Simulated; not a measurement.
**ScF3: an energy map of one atom**

The task, for ScF3: map the energy of atom 1 (Sc) over a plane.

Computed with an electronic-structure code (DFT LDA, scalar-relativistic, plane waves, PAW, unless a step's input says otherwise).

## Step 1: The system as given

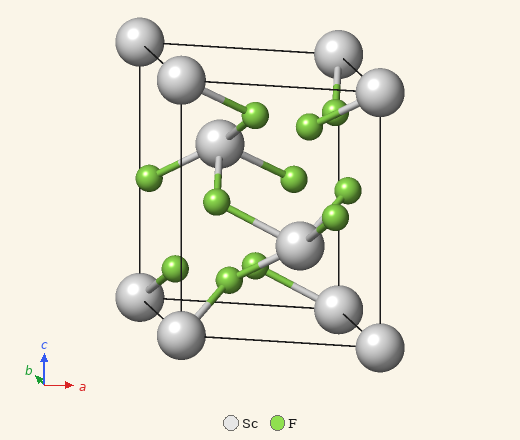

The starting structure, seen slightly off an axis (scandium white, fluorine green). Atoms on the faces are drawn again on the opposite ones. The cell drawn here is the conventional one.

Coordinates:

```cif
data_structure
_symmetry_space_group_name_H-M 'P 1'
_symmetry_Int_Tables_number 1
_cell_length_a 4.0220
_cell_length_b 4.0220
_cell_length_c 4.0220
_cell_angle_alpha 89.575
_cell_angle_beta 89.575
_cell_angle_gamma 89.575
_cell_volume 65.06
loop_
_atom_site_label
_atom_site_type_symbol
_atom_site_fract_x
_atom_site_fract_y
_atom_site_fract_z
_atom_site_occupancy
Sc1 Sc 0.00000 0.00000 0.00000 1
F1 F 0.50000 0.27500 0.72500 1
F2 F 0.72500 0.50000 0.27500 1
F3 F 0.27500 0.72500 0.50000 1
```

The cell is taken as given, not relaxed at this level.

## Step 2: The reference cell

The reference gives a free energy of -4470.5178 eV, pressure -22.03 GPa, largest force 3.946 eV/Å and gap on the mesh 1.88 eV. It was computed beforehand with the settings of the runs below.

## Step 3: The scan: an energy map of one atom

Atom 1 (Sc) is moved by p along (1.000, 0.000, 0.000) and q along (0.000, 1.000, 0.000) (Å), all else fixed; its images in the other cells move with it. Points alike by symmetry are run once.

## Step 4: Point p = -0.300, q = -0.300

File input.yaml:

```yaml
crystal:
  lattice:
    - [2.8334174253, 1.6358743132, 2.3392618725]
    - [-2.8334174253, 1.6358743132, 2.3392618725]
    - [0.0, -3.2717486264, 2.3392618725]
  atoms:
    - { symbol: Sc, position: [-0.0835043006, 0.0223749099, 0.0611293907] }
    - { symbol: F, position: [0.5, 0.275, 0.725] }
    - { symbol: F, position: [0.725, 0.5, 0.275] }
    - { symbol: F, position: [0.275, 0.725, 0.5] }
basis:
  ecutwfc: 420
kpoints:
  mp_grid: { grid: [6, 6, 6] }
hamiltonian:
  xc: lda
scf:
  occupations: { method: gaussian, width: 0.05 }
output:
  forces: true
  stress: true
  eigenvalues: true
```

Launch:

```
dft run input.yaml --threads 1 --pin off --max-ram 2560MiB --backend cpu --events-out ev --progress --plain --runs-dir out
```

The log of the run (excerpt; [...] marks lines left out):

```text
Warning: RAYON_NUM_THREADS=1 ignored (pool sized by the plan → 1); use --threads N
[...]
Pseudopotentials: kind: paw
Pseudopotential: Sc, paw, valence charge 11, recommended cutoff 420 eV (normal), Sc.paw
Pseudopotential: F, paw, valence charge 7, recommended cutoff 420 eV (normal), F.paw
Functional definition: SPW92
[...]
Crystal: 4 atoms, lattice volume = 65.056 Å³
Basis set: ecut = 420 eV, 1273 PW (Γ)
Bands: 20, of which v1, the nominal top of the filled ones, is band 16 counted from 1 (15 counted from 0)
Symmetry: 1 space group operations
Space group: P1 (ITA 1), of the structure as read, at distance tolerance 4.0e-5 Å
k-points: 112 of 216 (time reversal used)
[...]
SCF iter   1: F=—  HF=-4470.902363 eV  |F-HF|=—  |Δ(HF+E_count)|=         —  Δρ=2.81e-2  dr2=5.54e-1  ethr=1.77e-3  ⟨swp⟩=4.5  Hψ=8242  notcnv=0
[...]
SCF iter  10: F=-4470.822531 eV  HF=-4470.822531 eV  |F-HF|=1.31e-8  |Δ(HF+E_count)|=   9.32e-9  Δρ=4.64e-6  dr2=2.43e-8  ethr=3.13e-10  ⟨swp⟩=3.2  Hψ=6328  notcnv=0
[...]
SCF converged after 10 iterations
Free energy (F): -4470.822531 eV
[...]
E sigma→0 (E₀):  -4470.822531 eV
Fermi energy:    2.956826 eV
[...]
--- Forces (eV/Å), atoms counted from 1 ---
  atom   1  Sc    -1.16574950    -0.65253352    -0.00932889
  atom   2  F      2.75803387    -3.02997037     0.74177259
  atom   3  F      2.15834746     3.06920392    -0.31557707
  atom   4  F     -3.75061246     0.61332265    -0.41688296
[...]
--- Stress (GPa, compression-positive) ---
      -29.991272       5.412059      -0.336028
        5.412059     -20.356164       0.849578
       -0.336028       0.849578     -11.527754
  P = ⅓ Tr σ = -20.6251 GPa (-206.251 kbar)
--- Band table (eV; the first three rows and the last of 112) ---
  k-point 0: bands = ["-48.1528", "-26.9681", "-26.9161", "-26.7555", "-18.8592", "-17.5370", "-16.8657", "-1.5349", "-1.4425", "-0.6530", "-0.4954", "0.2155", "0.9173", "1.2445", "1.6661", "2.0570", "3.9533", "4.1706", "4.2964", "4.8470"]
[...]
```

It took 13 s on 1 thread of Arm Neoverse V2, shared host; peak memory 0.4 GiB.

## Step 5: At p = -0.300, q = 0.000

Changes to input.yaml since step 4:

```diff
@@ -6,3 +6,3 @@
   atoms:
-    - { symbol: Sc, position: [-0.0835043006, 0.0223749099, 0.0611293907] }
+    - { symbol: Sc, position: [-0.0529396052, 0.0529396052, 0.0] }
     - { symbol: F, position: [0.5, 0.275, 0.725] }
```

Launch:

```
dft run input.yaml --threads 1 --pin off --max-ram 2560MiB --backend cpu --events-out ev --progress --plain --runs-dir out
```

The log of the run (excerpt; [...] marks lines left out):

```text
Warning: RAYON_NUM_THREADS=1 ignored (pool sized by the plan → 1); use --threads N
[...]
[... 4 set-up lines as earlier in the session ...]
[...]
Crystal: 4 atoms, lattice volume = 65.056 Å³
Basis set: ecut = 420 eV, 1273 PW (Γ)
Bands: 20, of which v1, the nominal top of the filled ones, is band 16 counted from 1 (15 counted from 0)
Symmetry: 2 space group operations
Space group: C2 (ITA 5), of the structure as read, at distance tolerance 4.0e-5 Å
k-points: 68 of 216 (time reversal used)
[...]
SCF iter   1: F=—  HF=-4470.809178 eV  |F-HF|=—  |Δ(HF+E_count)|=         —  Δρ=2.87e-2  dr2=5.81e-1  ethr=1.77e-3  ⟨swp⟩=4.6  Hψ=5020  notcnv=0
[...]
SCF iter   9: F=-4470.726711 eV  HF=-4470.726711 eV  |F-HF|=1.38e-8  |Δ(HF+E_count)|=   2.14e-8  Δρ=4.58e-6  dr2=2.64e-8  ethr=3.13e-10  ⟨swp⟩=3.0  Hψ=3811  notcnv=0
[...]
SCF converged after 9 iterations
Free energy (F): -4470.726711 eV
[...]
E sigma→0 (E₀):  -4470.726711 eV
Fermi energy:    2.959012 eV
[...]
--- Forces (eV/Å), atoms counted from 1 ---
  atom   1  Sc    -1.44175206     0.00000000     0.00000000
  atom   2  F      2.57153089    -3.12694773     0.63503984
  atom   3  F      2.57153089     3.12694773    -0.63503984
  atom   4  F     -3.70130564     0.00000000     0.00000000
[...]
--- Stress (GPa, compression-positive) ---
      -30.739361       0.000000       0.000000
        0.000000     -20.769246       1.173172
        0.000000       1.173172     -11.602094
  P = ⅓ Tr σ = -21.0369 GPa (-210.369 kbar)
--- Band table (eV; the first three rows and the last of 68) ---
  k-point 0: bands = ["-48.1597", "-26.9509", "-26.9049", "-26.8001", "-18.6566", "-17.6693", "-16.8410", "-1.4313", "-0.9890", "-0.7478", "-0.3463", "-0.1932", "0.9616", "1.1846", "1.8140", "1.9461", "4.0560", "4.1838", "4.4622", "4.5871"]
[...]
```

Wall time 7.3 s (1 thread of Arm Neoverse V2, shared host); peak memory 0.36 GiB.

## Step 6: p = 0.000, q = -0.300

Changes to input.yaml since step 5:

```diff
@@ -6,3 +6,3 @@
   atoms:
-    - { symbol: Sc, position: [-0.0529396052, 0.0529396052, 0.0] }
+    - { symbol: Sc, position: [-0.0305646953, -0.0305646953, 0.0611293907] }
     - { symbol: F, position: [0.5, 0.275, 0.725] }
```

Launch:

```
dft run input.yaml --threads 1 --pin off --max-ram 2560MiB --backend cpu --events-out ev --progress --plain --runs-dir out
```

The log of the run (excerpt; [...] marks lines left out):

```text
[...]
SCF converged after 10 iterations
Free energy (F): -4470.699250 eV
[...]
E sigma→0 (E₀):  -4470.699250 eV
Fermi energy:    2.949535 eV
[...]
--- Forces (eV/Å), atoms counted from 1 ---
  atom   1  Sc     0.27657298    -1.18703577     0.00213514
  atom   2  F      2.15406715    -3.10229651     0.22716007
  atom   3  F      1.58409670     3.59187756     0.40468823
  atom   4  F     -4.01473437     0.69748628    -0.63397258
[...]
--- Stress (GPa, compression-positive) ---
      -26.262301       5.278960      -0.857512
        5.278960     -25.737647      -0.304350
       -0.857512      -0.304350     -11.583236
  P = ⅓ Tr σ = -21.1944 GPa (-211.944 kbar)
--- Band table (eV; the first three rows and the last of 112) ---
  k-point 0: bands = ["-48.1863", "-26.9725", "-26.9392", "-26.8131", "-18.6711", "-17.5680", "-16.9094", "-1.4217", "-1.1090", "-0.6059", "-0.4329", "0.0146", "0.8723", "1.2661", "1.7237", "1.9674", "4.0136", "4.1462", "4.3785", "4.6855"]
[...]
```

Wall time 13 s (1 thread of Arm Neoverse V2, shared host); peak memory 0.4 GiB.

## Step 7: At p = 0.300, q = -0.300

Changes to input.yaml since step 6:

```diff
@@ -6,3 +6,3 @@
   atoms:
-    - { symbol: Sc, position: [-0.0305646953, -0.0305646953, 0.0611293907] }
+    - { symbol: Sc, position: [0.0223749099, -0.0835043006, 0.0611293907] }
     - { symbol: F, position: [0.5, 0.275, 0.725] }
```

Launch:

```
dft run input.yaml --threads 1 --pin off --max-ram 2560MiB --backend cpu --events-out ev --progress --plain --runs-dir out
```

The log of the run (excerpt; [...] marks lines left out):

```text
[...]
SCF converged after 10 iterations
Free energy (F): -4470.922164 eV
[...]
E sigma→0 (E₀):  -4470.922164 eV
Fermi energy:    3.002900 eV
[...]
--- Forces (eV/Å), atoms counted from 1 ---
  atom   1  Sc     1.09107867    -1.57482729    -0.01755908
  atom   2  F      1.58477524    -3.19094602    -0.12800729
  atom   3  F      1.20597012     3.98020077     0.92221349
  atom   4  F     -3.88184070     0.78558617    -0.77666148
[...]
--- Stress (GPa, compression-positive) ---
      -19.470801       4.095174      -1.355013
        4.095174     -28.888955      -0.945015
       -1.355013      -0.945015     -11.540163
  P = ⅓ Tr σ = -19.9666 GPa (-199.666 kbar)
--- Band table (eV; the first three rows and the last of 112) ---
  k-point 0: bands = ["-48.0490", "-26.8720", "-26.8068", "-26.6962", "-18.8278", "-17.8356", "-16.6684", "-1.5779", "-1.2563", "-0.8283", "-0.5466", "-0.2188", "0.9836", "1.1874", "1.8856", "2.0448", "4.0918", "4.3122", "4.4580", "4.7026"]
[...]
```

Wall time 13 s (1 thread of Arm Neoverse V2, shared host); peak memory 0.4 GiB.

## Step 8: Point p = 0.300, q = 0.000

Changes to input.yaml since step 7:

```diff
@@ -6,3 +6,3 @@
   atoms:
-    - { symbol: Sc, position: [0.0223749099, -0.0835043006, 0.0611293907] }
+    - { symbol: Sc, position: [0.0529396052, -0.0529396052, 0.0] }
     - { symbol: F, position: [0.5, 0.275, 0.725] }
```

Launch:

```
dft run input.yaml --threads 1 --pin off --max-ram 2560MiB --backend cpu --events-out ev --progress --plain --runs-dir out
```

The log of the run (excerpt; [...] marks lines left out):

```text
[...]
SCF converged after 9 iterations
Free energy (F): -4470.671392 eV
[...]
E sigma→0 (E₀):  -4470.671392 eV
Fermi energy:    2.937205 eV
[...]
--- Forces (eV/Å), atoms counted from 1 ---
  atom   1  Sc     0.92460504     0.00000000     0.00000000
  atom   2  F      1.46534040    -3.66659394    -0.45897716
  atom   3  F      1.46534040     3.66659394     0.45897716
  atom   4  F     -3.85529223     0.00000000     0.00000000
[...]
--- Stress (GPa, compression-positive) ---
      -20.675966       0.000000       0.000000
        0.000000     -31.813660      -0.517348
        0.000000      -0.517348     -11.562166
  P = ⅓ Tr σ = -21.3506 GPa (-213.506 kbar)
--- Band table (eV; the first three rows and the last of 68) ---
  k-point 0: bands = ["-48.2132", "-26.9915", "-26.9753", "-26.8276", "-18.6823", "-17.4461", "-17.0015", "-1.4112", "-1.1775", "-0.5058", "-0.4785", "0.2100", "0.7433", "1.3901", "1.6029", "1.9780", "3.9717", "4.1085", "4.3315", "4.7927"]
[...]
```

It took 7.5 s on 1 thread of Arm Neoverse V2, shared host; peak memory 0.36 GiB.

## Step 9: Point p = -0.300, q = -0.150

Changes to input.yaml since step 8:

```diff
@@ -6,3 +6,3 @@
   atoms:
-    - { symbol: Sc, position: [0.0529396052, -0.0529396052, 0.0] }
+    - { symbol: Sc, position: [-0.0682219529, 0.0376572576, 0.0305646953] }
     - { symbol: F, position: [0.5, 0.275, 0.725] }
```

Launch:

```
dft run input.yaml --threads 1 --pin off --max-ram 2560MiB --backend cpu --events-out ev --progress --plain --runs-dir out
```

The log of the run (excerpt; [...] marks lines left out):

```text
[...]
SCF converged after 10 iterations
Free energy (F): -4470.750252 eV
[...]
E sigma→0 (E₀):  -4470.750252 eV
Fermi energy:    2.956851 eV
[...]
--- Forces (eV/Å), atoms counted from 1 ---
  atom   1  Sc    -1.37084692    -0.31583139    -0.00486374
  atom   2  F      2.68911525    -3.10461483     0.71641636
  atom   3  F      2.39572233     3.11014628    -0.49907140
  atom   4  F     -3.71396552     0.31031545    -0.21249315
[...]
--- Stress (GPa, compression-positive) ---
      -30.549734       2.844399      -0.153589
        2.844399     -20.675849       1.085265
       -0.153589       1.085265     -11.584033
  P = ⅓ Tr σ = -20.9365 GPa (-209.365 kbar)
--- Band table (eV; the first three rows and the last of 112) ---
  k-point 0: bands = ["-48.1589", "-26.9554", "-26.9128", "-26.7862", "-18.7140", "-17.6270", "-16.8489", "-1.4588", "-1.1629", "-0.6421", "-0.4670", "-0.0275", "0.9507", "1.2014", "1.7606", "1.9902", "4.0207", "4.1790", "4.3924", "4.6875"]
[...]
```

Run time: 13 s. Hardware: 1 thread of Arm Neoverse V2, shared host; peak memory 0.4 GiB.

## Step 10: p = -0.150, q = -0.300

Changes to input.yaml since step 9:

```diff
@@ -6,3 +6,3 @@
   atoms:
-    - { symbol: Sc, position: [-0.0682219529, 0.0376572576, 0.0305646953] }
+    - { symbol: Sc, position: [-0.057034498, -0.0040948927, 0.0611293907] }
     - { symbol: F, position: [0.5, 0.275, 0.725] }
```

Launch:

```
dft run input.yaml --threads 1 --pin off --max-ram 2560MiB --backend cpu --events-out ev --progress --plain --runs-dir out
```

The log of the run (excerpt; [...] marks lines left out):

```text
Warning: RAYON_NUM_THREADS=1 ignored (pool sized by the plan → 1); use --threads N
[...]
[... 4 set-up lines as earlier in the session ...]
[...]
Crystal: 4 atoms, lattice volume = 65.056 Å³
Basis set: ecut = 420 eV, 1273 PW (Γ)
Bands: 20, of which v1, the nominal top of the filled ones, is band 16 counted from 1 (15 counted from 0)
[... 2 set-up lines as earlier in the session ...]
k-points: 112 of 216 (time reversal used)
[...]
SCF iter   1: F=—  HF=-4470.787869 eV  |F-HF|=—  |Δ(HF+E_count)|=         —  Δρ=2.86e-2  dr2=5.76e-1  ethr=1.77e-3  ⟨swp⟩=4.6  Hψ=8247  notcnv=0
[...]
SCF iter  10: F=-4470.706052 eV  HF=-4470.706052 eV  |F-HF|=1.48e-8  |Δ(HF+E_count)|=   7.98e-9  Δρ=4.92e-6  dr2=2.65e-8  ethr=3.13e-10  ⟨swp⟩=3.1  Hψ=6388  notcnv=0
[...]
SCF converged after 10 iterations
Free energy (F): -4470.706052 eV
[...]
E sigma→0 (E₀):  -4470.706052 eV
Fermi energy:    2.937202 eV
[...]
--- Forces (eV/Å), atoms counted from 1 ---
  atom   1  Sc    -0.39309485    -0.92381652     0.00045413
  atom   2  F      2.45754390    -3.06337912     0.46890276
  atom   3  F      1.85831242     3.34020588     0.05725874
  atom   4  F     -3.92275187     0.64701003    -0.52661399
[...]
--- Stress (GPa, compression-positive) ---
      -28.809088       5.459433      -0.531551
        5.459433     -23.215280       0.189924
       -0.531551       0.189924     -11.556249
  P = ⅓ Tr σ = -21.1935 GPa (-211.935 kbar)
--- Band table (eV; the first three rows and the last of 112) ---
  k-point 0: bands = ["-48.2024", "-26.9913", "-26.9648", "-26.8106", "-18.7297", "-17.4545", "-16.9758", "-1.4413", "-1.2570", "-0.5278", "-0.4921", "0.2420", "0.7714", "1.3698", "1.6018", "2.0021", "3.9566", "4.1182", "4.3208", "4.8192"]
[...]
```

Wall time 13 s (1 thread of Arm Neoverse V2, shared host); peak memory 0.4 GiB.

## Step 11: At p = -0.150, q = 0.000

Changes to input.yaml since step 10:

```diff
@@ -6,3 +6,3 @@
   atoms:
-    - { symbol: Sc, position: [-0.057034498, -0.0040948927, 0.0611293907] }
+    - { symbol: Sc, position: [-0.0264698026, 0.0264698026, 0.0] }
     - { symbol: F, position: [0.5, 0.275, 0.725] }
```

Launch:

```
dft run input.yaml --threads 1 --pin off --max-ram 2560MiB --backend cpu --events-out ev --progress --plain --runs-dir out
```

The log of the run (excerpt; [...] marks lines left out):

```text
Warning: RAYON_NUM_THREADS=1 ignored (pool sized by the plan → 1); use --threads N
[...]
[... 4 set-up lines as earlier in the session ...]
[...]
Crystal: 4 atoms, lattice volume = 65.056 Å³
Basis set: ecut = 420 eV, 1273 PW (Γ)
Bands: 20, of which v1, the nominal top of the filled ones, is band 16 counted from 1 (15 counted from 0)
[... 2 set-up lines as earlier in the session ...]
k-points: 68 of 216 (time reversal used)
[...]
SCF iter   1: F=—  HF=-4470.652454 eV  |F-HF|=—  |Δ(HF+E_count)|=         —  Δρ=2.94e-2  dr2=6.10e-1  ethr=1.77e-3  ⟨swp⟩=4.5  Hψ=5019  notcnv=0
[...]
SCF iter   9: F=-4470.567444 eV  HF=-4470.567444 eV  |F-HF|=2.14e-8  |Δ(HF+E_count)|=   2.23e-8  Δρ=5.36e-6  dr2=3.33e-8  ethr=3.13e-10  ⟨swp⟩=3.0  Hψ=3829  notcnv=0
[...]
SCF converged after 9 iterations
Free energy (F): -4470.567444 eV
[...]
E sigma→0 (E₀):  -4470.567444 eV
Fermi energy:    2.952257 eV
[...]
--- Forces (eV/Å), atoms counted from 1 ---
  atom   1  Sc    -0.68310786     0.00000000     0.00000000
  atom   2  F      2.27165699    -3.27508895     0.30484731
  atom   3  F      2.27165699     3.27508895    -0.30484731
  atom   4  F     -3.86019688     0.00000000     0.00000000
[...]
--- Stress (GPa, compression-positive) ---
      -29.700062       0.000000       0.000000
        0.000000     -24.151701       0.504801
        0.000000       0.504801     -11.568735
  P = ⅓ Tr σ = -21.8068 GPa (-218.068 kbar)
--- Band table (eV; the first three rows and the last of 68) ---
  k-point 0: bands = ["-48.2416", "-27.0055", "-26.9676", "-26.8942", "-18.5235", "-17.4459", "-17.0731", "-1.3165", "-0.8198", "-0.6388", "-0.2041", "-0.0625", "0.6771", "1.4110", "1.6837", "1.8597", "4.0733", "4.0861", "4.3042", "4.6848"]
[...]
```

Run time: 7.4 s. Hardware: 1 thread of Arm Neoverse V2, shared host; peak memory 0.36 GiB.

## Step 12: Point p = 0.000, q = -0.150

Changes to input.yaml since step 11:

```diff
@@ -6,3 +6,3 @@
   atoms:
-    - { symbol: Sc, position: [-0.0264698026, 0.0264698026, 0.0] }
+    - { symbol: Sc, position: [-0.0152823477, -0.0152823477, 0.0305646953] }
     - { symbol: F, position: [0.5, 0.275, 0.725] }
```

Launch:

```
dft run input.yaml --threads 1 --pin off --max-ram 2560MiB --backend cpu --events-out ev --progress --plain --runs-dir out
```

The log of the run (excerpt; [...] marks lines left out):

```text
Warning: RAYON_NUM_THREADS=1 ignored (pool sized by the plan → 1); use --threads N
[...]
[... 4 set-up lines as earlier in the session ...]
[...]
Crystal: 4 atoms, lattice volume = 65.056 Å³
Basis set: ecut = 420 eV, 1273 PW (Γ)
Bands: 20, of which v1, the nominal top of the filled ones, is band 16 counted from 1 (15 counted from 0)
[... 2 set-up lines as earlier in the session ...]
k-points: 112 of 216 (time reversal used)
[...]
SCF iter   1: F=—  HF=-4470.648894 eV  |F-HF|=—  |Δ(HF+E_count)|=         —  Δρ=2.94e-2  dr2=6.11e-1  ethr=1.77e-3  ⟨swp⟩=4.5  Hψ=8263  notcnv=0
[...]
SCF iter  10: F=-4470.563741 eV  HF=-4470.563741 eV  |F-HF|=2.07e-9  |Δ(HF+E_count)|=   1.41e-8  Δρ=4.12e-6  dr2=1.19e-8  ethr=3.13e-10  ⟨swp⟩=3.1  Hψ=6358  notcnv=0
[...]
SCF converged after 10 iterations
Free energy (F): -4470.563741 eV
[...]
E sigma→0 (E₀):  -4470.563741 eV
Fermi energy:    2.954405 eV
[...]
--- Forces (eV/Å), atoms counted from 1 ---
  atom   1  Sc     0.07413365    -0.61018231    -0.00015635
  atom   2  F      2.08549581    -3.27688843     0.13862660
  atom   3  F      1.80568705     3.52595226     0.18614264
  atom   4  F     -3.96531641     0.36113586    -0.32461391
[...]
--- Stress (GPa, compression-positive) ---
      -27.013918       2.833936      -0.414314
        2.833936     -26.898555      -0.089463
       -0.414315      -0.089463     -11.564690
  P = ⅓ Tr σ = -21.8257 GPa (-218.257 kbar)
--- Band table (eV; the first three rows and the last of 112) ---
  k-point 0: bands = ["-48.2451", "-27.0075", "-26.9740", "-26.8951", "-18.5259", "-17.4202", "-17.0940", "-1.3153", "-0.8504", "-0.6062", "-0.2421", "0.0038", "0.6535", "1.4361", "1.6534", "1.8669", "4.0663", "4.0803", "4.2994", "4.7065"]
[...]
```

It took 13 s on 1 thread of Arm Neoverse V2, shared host; peak memory 0.4 GiB.

## Step 13: Point p = 0.150, q = -0.300

Changes to input.yaml since step 12:

```diff
@@ -6,3 +6,3 @@
   atoms:
-    - { symbol: Sc, position: [-0.0152823477, -0.0152823477, 0.0305646953] }
+    - { symbol: Sc, position: [-0.0040948927, -0.057034498, 0.0611293907] }
     - { symbol: F, position: [0.5, 0.275, 0.725] }
```

Launch:

```
dft run input.yaml --threads 1 --pin off --max-ram 2560MiB --backend cpu --events-out ev --progress --plain --runs-dir out
```

The log of the run (excerpt; [...] marks lines left out):

```text
[...]
SCF converged after 10 iterations
Free energy (F): -4470.780250 eV
[...]
E sigma→0 (E₀):  -4470.780250 eV
Fermi energy:    2.969288 eV
[...]
--- Forces (eV/Å), atoms counted from 1 ---
  atom   1  Sc     0.77284857    -1.41344020     0.00117126
  atom   2  F      1.86395841    -3.14579888     0.02697542
  atom   3  F      1.36838428     3.80818598     0.69604512
  atom   4  F     -4.00520211     0.75107263    -0.72419076
[...]
--- Stress (GPa, compression-positive) ---
      -22.987047       4.834506      -1.168844
        4.834506     -27.683392      -0.651606
       -1.168844      -0.651606     -11.599815
  P = ⅓ Tr σ = -20.7568 GPa (-207.568 kbar)
--- Band table (eV; the first three rows and the last of 112) ---
  k-point 0: bands = ["-48.1294", "-26.9299", "-26.8771", "-26.7714", "-18.6984", "-17.7274", "-16.7844", "-1.4695", "-1.0381", "-0.7908", "-0.3893", "-0.2249", "1.0306", "1.1267", "1.8444", "1.9708", "4.0654", "4.2206", "4.4989", "4.5756"]
[...]
```

Wall time 13 s (1 thread of Arm Neoverse V2, shared host); peak memory 0.4 GiB.

[end of part 1 of 2]
